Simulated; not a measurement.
**WO2 (model structure): second-harmonic generation and kin**

How strongly does WO2 (model structure) double the frequency of light? The cell was made here by substitution or stacking, whether or not such a phase is known.

Main program and level: unnamed code; DFT, PBE, plane-wave PAW, default files, scalar-relativistic, independent-particle optical response without local fields.

### 1. Set-up

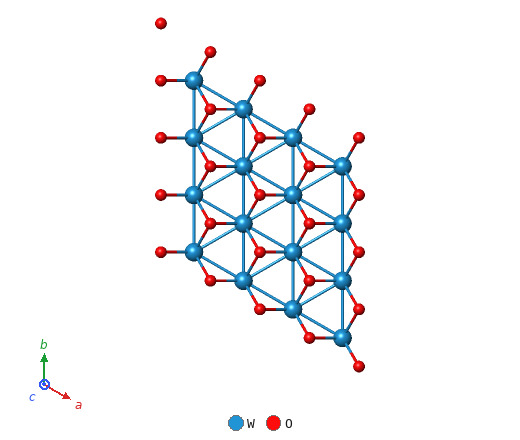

Start, viewed from above; tungsten blue, oxygen red. 4×4×1 cells are drawn. Bonds to atoms that aren't drawn are left out. Some periodic images of atoms are drawn too.

The cell holds 3 atoms: 1 W and 2 O. Cell: a = 2.583 Å, b = 2.583 Å, c = 28.861 Å, α = 90.0°, β = 90.0°, γ = 120.0°. All S replaced by O in a single layer of WS2. Vacuum lies along c. The height across the vacuum is the one that the program set for its solve, not the one typed.

### 2. Relaxation

Spectra hang on bond lengths, so the cell is first brought to its minimum.

This step: DFT, PBE, plane-wave PAW, default files, scalar-relativistic, relaxation.

Input file input.yaml:

```yaml
crystal:
  lattice:
    - [2.58275601, 0.0, 0.0]
    - [-1.29137801, 2.23673232, 0.0]
    - [0.0, 0.0, 19.11892362]
  atoms:
    - { symbol: W, position: [0.66666667, 0.33333333, 0.5] }
    - { symbol: O, position: [0.0, 0.0, 0.56617403] }
    - { symbol: O, position: [0.0, 0.0, 0.43382597] }
  periodic: [true, true, false]
kpoints:
  mp_grid: { grid: [12, 12, 1] }
scf:
  occupations: { method: fermi_dirac, width: 0.05 }
hamiltonian:
  xc: pbe
  pseudopotentials: { kind: paw }
output:
  forces: true
  stress: true
relax:
  f_tol: 0.02
  max_steps: 50
  cell: {}
```

Run with:

```
dft run input.yaml --threads 4 --pin off --max-ram 8192MiB --backend cpu --events-out ev --progress --plain --runs-dir out
```

Numbers of over 12 decimals in the logs are rounded to 6 here.

Log:

```text
[...]
cell:  # Å, volume = 200.7583 Å³
    - [2.834119, 3.1676996831538593e-9, 0]
    - [-1.417059, 2.454419, 0]
    - [0, 0, 28.860705]
  atoms:
    - { symbol: W, position: [0.666667, 0.333333, 0.331228] }
    - { symbol: O, position: [2.4461068523467734e-17, -2.4671622746198937e-17, 0.374047] }
    - { symbol: O, position: [2.488217696947364e-17, -2.4671622746742422e-17, 0.288409] }
[key lines of the parts left out:]
SCF converged after 7 iterations
Free energy (F): -11520.520359 eV
Fermi energy:    -5.650970 eV
P = ½ c Tr σ = 0.0266 N/m
```

Wall time 40 s (4 threads of Arm Neoverse N1, shared host); peak memory 0.44 GiB.

With the open boundary the program solves in a cell lengthened to 28.9 Å along the normal; volumes below are of that cell.

The steps of the relaxation:

| step | energy less that of the first step (eV) | largest force component (eV/Å) | volume (Å³) |
| --- | --- | --- | --- |
| 1 | 0.0000 | 1.8410 | 166.73 |
| 2 | -1.1960 | 0.5286 | 183.46 |
| 3 | -1.4585 | 0.1706 | 195.15 |
| 4 | -1.4698 | 0.0416 | 198.20 |
| 5 | -1.4697 | 0.0059 | 198.54 |
| 6* | -1.5542 | 0.0199 | 198.54 |
| 7 | -1.5574 | 0.0015 | 200.49 |
| 8 | -1.5572 | 0.0029 | 200.76 |
| 9* | -1.5591 | 0.0034 | 200.76 |

Relaxation steps marked * repeat the geometry before them on a plane-wave basis chosen anew for their cell, so energy and pressure can jump there.

Forces are held to the 12 operations that the run works with; a distortion that breaks them can't arise in this run.

| cell as run | before | after | change |
| --- | --- | --- | --- |
| a (Å) | 2.583 | 2.834 | +9.7 % |
| b (Å) | 2.583 | 2.834 | +9.7 % |

The atoms that moved most (Å, along periodic axes as changes of fractional coordinates times the final cell, across vacuum about the mean position):

| atom | dx | dy | dz | length |
| --- | --- | --- | --- | --- |
| O2 | 0.000 | 0.000 | -0.029 | 0.029 |
| O3 | 0.000 | 0.000 | 0.029 | 0.029 |

The relaxed structure:

```
W O
1.0
     2.83412    0.00000    0.00000
    -1.41706    2.45442    0.00000
     0.00000    0.00000   28.86070
W O
1 2
Direct
  0.66667 0.33333 0.33123
  0.00000 0.00000 0.37405
  0.00000 0.00000 0.28841
```

The relaxation ends with a largest force component of 0.0034 eV/Å.

### 3. Ground state and bands

The self-consistent density comes first; it also tells whether there is a gap, which decides the occupations and the need for a Drude term.

This step: DFT, PBE, plane-wave PAW, default files, scalar-relativistic, ground state.

Input file input.yaml:

```yaml
crystal:
  lattice:
    - [2.834118549, 3.2e-09, 0.0]
    - [-1.4170592772, 2.4544186592, 0.0]
    - [0.0, 0.0, 17.47]
  atoms:
    - { symbol: W, position: [0.6666666667, 0.3333333333, 0.5] }
    - { symbol: O, position: [0.0, 0.0, 0.5707376637] }
    - { symbol: O, position: [0.0, 0.0, 0.4292623363] }
kpoints:
  mp_grid: { grid: [11, 11, 1] }
  band_path:
    path:
      - [0.0, 0.0, 0.0]
      - [0.5, 0.0, 0.0]
      - [0.33333333, 0.33333333, 0.0]
      - [0.0, 0.0, 0.0]
    npoints: 20
scf:
  occupations: { method: fermi_dirac, width: 0.05 }
  n_extra_bands: 7
hamiltonian:
  xc: pbe
  pseudopotentials: { kind: paw }
output:
  forces: true
  stress: true
  populations: true
  write_bands: true
```

Log:

```text
[...]
Crystal: 3 atoms, lattice volume = 121.523 Å³
Basis set: ecut = 420 eV, 2387 PW (Γ), exchange–correlation on 40×40×240 points (8 copies of the dense FFT grid, shifted against one another)
Bands: 20, of which v1, the nominal top of the filled ones, is band 13 counted from 1 (12 counted from 0)
[...]
k-points: 16 of 121 (time reversal used)
[...]
SCF 1 converged in 7 iterations: F = -11520.520281 eV  dr2 = 8.37e-9
[...]
SCF converged after 7 iterations
Free energy (F): -11520.520281 eV
[...]
Fermi energy:    -0.102317 eV
[...]
```

Wall time 8.8 s (4 threads); peak memory 0.41 GiB; 25 s of CPU time.

Read-outs, printed or worked out from the files:

| Property | Result |
| --- | --- |
| free energy | -11520.5203 eV |
| Fermi energy | -0.1023 eV |
| gap by band count | 1.534 eV |
| electrons | 26 |
| symmetry operations | 12 |
| gap on the path | 1.370 eV |
| least direct gap on the path | 1.902 eV |

There is a gap, 1.37 eV on the path.

### 4. Spectrum

The spectrum is a sum over vertical transitions between filled and empty bands at the fixed density, so many empty bands are needed.

This step: DFT, PBE, plane-wave PAW, default files, scalar-relativistic, independent-particle optical response without local fields.

input.yaml, the sections that differ from step 3:

```yaml
kpoints:
  mp_grid: { grid: [11, 11, 1] }
scf:
  occupations: { method: fixed }
output:
  optics:
    e_range: [0, 15]
    de: 0.05
    sigma: 0.1
    nscf_kmesh: { grid: [21, 21, 1] }
    bands: { spectra_wanted_up_to: 15 }
# crystal, hamiltonian: as in step 3
```

Log:

```text
[...]
Crystal: 3 atoms, lattice volume = 121.523 Å³
Basis set: ecut = 420 eV, 2387 PW (Γ)
Bands: 17, of which v1, the nominal top of the filled ones, is band 13 counted from 1 (12 counted from 0)
Symmetry: 12 space group operations
[...]
k-points: 16 of 121 (time reversal used)
[...]
SCF iter   1: F=—  HF=-11520.529162 eV  |F-HF|=—  |Δ(HF+E_count)|=         —  Δρ=6.63e-3  dr2=7.69e-2  ethr=1.77e-3  ⟨swp⟩=6.7  Hψ=1637  notcnv=0  defer=18
[...]
SCF iter  10: F=-11520.520327 eV  HF=-11520.520327 eV  |F-HF|=0.00e0  |Δ(HF+E_count)|=  1.46e-11  Δρ=1.95e-8  dr2=2.30e-13  ethr=1.00e-12  ⟨swp⟩=6.6  Hψ=917  notcnv=0
SCF 1 converged in 10 iterations: F = -11520.520327 eV  dr2 = 2.30e-13
[...]
NSCF: frozen V_eff on 48 k-points
[...]
output.optics: what the bands over the 38 summed would add to eps1, eps2 and the energy-loss function is held between a lower and an upper bound (9 Lanczos steps). eps1, eps2 and their loss function (loss_summed_bands) are given on every row as the summed bands alone make them. Along an axis, on a row where the two bounds hold the loss function to about 1 % of the greater of itself and 0.5 % of |1/eps|, its cell (loss_completed) is given, with the completed eps1 and eps2 that it is formed of (a cell that is left empty reads nan in the table and null in the record). The two bounds hold it so along every axis on all 301 rows up to 15.000 eV. [rest of the remark cut]
SCF converged after 10 iterations
Free energy (F): -11520.520327 eV
[...]
Internal energy: -11520.520327 eV  (E = F + TS)
E sigma→0 (E₀):  -11520.520327 eV
Fermi energy:    -0.824948 eV
[...]
--- Band table (eV; the first three rows and the last of 16) ---
  k-point 0: bands = [... 9 lower, -5.3232, -5.3232, -4.3540, -0.8249, 1.0770, 1.0770, 2.0275, 2.1038]
  k-point 1: bands = [... 9 lower, -5.6308, -5.4821, -4.1731, -1.1094, 1.1169, 1.2315, 1.9626, 2.3213]
  k-point 2: bands = [... 9 lower, -6.1573, -5.8694, -4.0439, -1.8464, 1.2787, 1.6129, 1.8861, 2.8607]
  k-point 15: bands = [... 9 lower, -6.1679, -5.3912, -4.6430, -2.4804, 0.7090, 3.5006, 3.6563, 4.2170]
```

The job ended after 48 s (4 threads; peak memory 0.75 GiB; 2.5 min of CPU time).

Numbers from this step:

| Item | Value |
| --- | --- |
| static polarisability along x | 4.303 Å |
| onset (0.5 % absorbance, or the direct gap if higher) | 1.902 eV |
| strongest absorbance peak | 8.914 eV |
| peak absorbance | 25.15 % |
| least direct gap on the mesh | 1.902 eV |
| bands summed | 38 |
| spectra valid up to | 20.17 eV |
| program's estimate of the k-sum error in Im epsilon | 0.07 % |
| electrons in the f-sum | 17.00 |

The absorbance of the free sheet, E ∥ x or y has structure finer than the step of the table below, so its rows give means over 1 eV, whole bins alone (the curve runs from 0 to 15 eV). Peaks (eV: height): 4.7: 22.2, 5.2: 10.9, 6.0: 11.6, 7.7: 19.9, 8.9: 25.1.

Absorbance of the free sheet, E ∥ x or y against photon energy; means over each step:

| photon energy (eV) | absorbance of the free sheet, E ∥ x or y (%) |
| --- | --- |
| 1 | 0 |
| 2 | 2.70 |
| 3 | 6.56 |
| 4 | 11.6 |
| 5 | 11.8 |
| 6 | 6.58 |
| 7 | 8.30 |
| 8 | 17.3 |
| 9 | 18.8 |
| 10 | 10.1 |
| 11 | 5.51 |
| 12 | 4.44 |
| 13 | 3.45 |
| 14 | 3.19 |

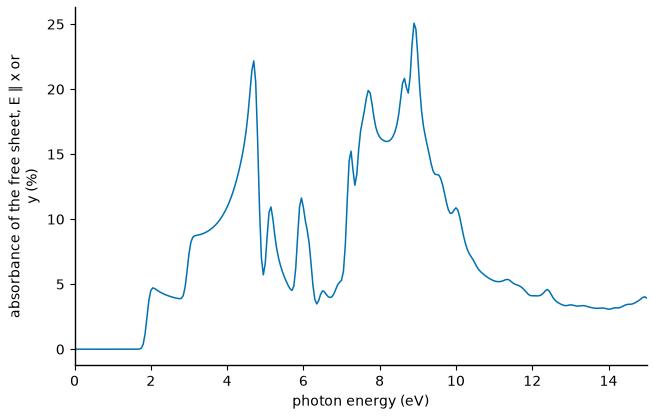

Absorbance of the free sheet, E ∥ x or y against photon energy.

### 5. Second-order susceptibility

The static χ(2) follows from first-order wave functions by the 2n+1 theorem, local fields included.

This step: DFT, PBE, plane-wave PAW, default files, scalar-relativistic, static second-order response by perturbation theory.

input.yaml, the sections that differ from step 4:

```yaml
crystal:
  lattice:
    - [2.834118549, 3.2e-09, 0.0]
    - [-1.4170592772, 2.4544186592, 0.0]
    - [0.0, 0.0, 17.47]
  atoms:
    - { symbol: W, position: [0.6666666667, 0.3333333333, 0.5] }
    - { symbol: O, position: [0.0, 0.0, 0.5707376637] }
    - { symbol: O, position: [0.0, 0.0, 0.4292623363] }
  periodic: [true, true, false]
dielectric:
  raman: true
# kpoints, scf, hamiltonian: as in step 4
# output: removed
```

Log:

```text
[...]
Crystal: 3 atoms, lattice volume = 199.941 Å³
Basis set: ecut = 420 eV, 3913 PW (Γ), exchange–correlation on 40×40×400 points (8 copies of the dense FFT grid, shifted against one another)
Bands: 17, of which v1, the nominal top of the filled ones, is band 13 counted from 1 (12 counted from 0)
[...]
k-points: 36 of 121 (irreducible under 2 space group operations, time reversal used)
[...]
SCF 1 converged in 10 iterations: F = -11520.520183 eV  dr2 = 7.93e-12
[...]
DFPT response loops at Γ: preconditioner auto → none (the input reference at scf.mixing.eps_inf says where Resta's filter doesn't serve); β = 0.50; Broyden in place of MSR1
[...]
Bands: 14, of which v1, the nominal top of the filled ones, is band 13 counted from 1 (12 counted from 0)
k-points: 171
[...]
SCF 1 converged in 6 iterations: F = -11520.517326 eV  dr2 = 4.77e-11
[...]
SCF converged after 10 iterations
Free energy (F): -11520.520183 eV
[...]
Fermi energy:    -6.319950 eV
[...]
ε∞ (high-frequency dielectric tensor):
[...]
α∞ (the layer's polarisability for a field applied outside it; Å, Gaussian; ε∞ is over the cell's 28.743 Å):
[...]
solved inside a basis spanned on kpoints, on 18×18×2 k-points transformed towards the longest dipole: ε∞ is read to err by 7.8e-3, Z* by 1.6e-2 e (field_mesh: kpoints solves on kpoints); Z* is corrected for what the basis lacks
[...]
```

The job ended after 12 min (4 threads; peak memory 1.9 GiB; 40 min of CPU time).

This step gave:

- largest chi(2) component at low energy: 55.20 nm pm/V

Static second-order susceptibility; symmetry ties some of these components together, cell value times cell height. Chi2, by row:

| component | χ(2) (nm·pm/V) |
| --- | --- |
| xxy | 55.2 |
| yyy | -55.2 |

### 6. What came out

```
gap on the path                                                      : 1.37 eV
least direct gap on the path                                         : 1.90 eV
static polarisability along x                                        : 4.30 Å
onset (0.5 % absorbance, or the direct gap if higher)                : 1.90 eV
strongest absorbance peak                                            : 8.91 eV
peak absorbance                                                      : 25.2 %
largest chi(2) component at low energy (second-order susceptibility) : 55.2 nm pm/V
```

The largest component at low energy is 55.2 nm pm/V. In the base spectrum excitons and phonon-assisted transitions are missing, and so are local fields; PBE gaps are as a rule too small, which pulls the onset down and the polarisability up. In the base run ε includes the program's bounded estimate of what the bands above those summed add. Spin-orbit coupling is left out although heavy atoms are present. In the base run the cell is 17.5 Å high, and the in-plane polarisability is (ε − 1) times that height over 4π; a run in another cell uses its own height.

[Logs are printed without paths, hosts, clocks, repeated set-up lines and the standing remarks that a program may print on its own settings, such as how far it seeks lower states.]

[Hosts, paths, dates, database ids (printed as entryN), source tags and the programs' standing remarks are cut or masked in the printed files.]
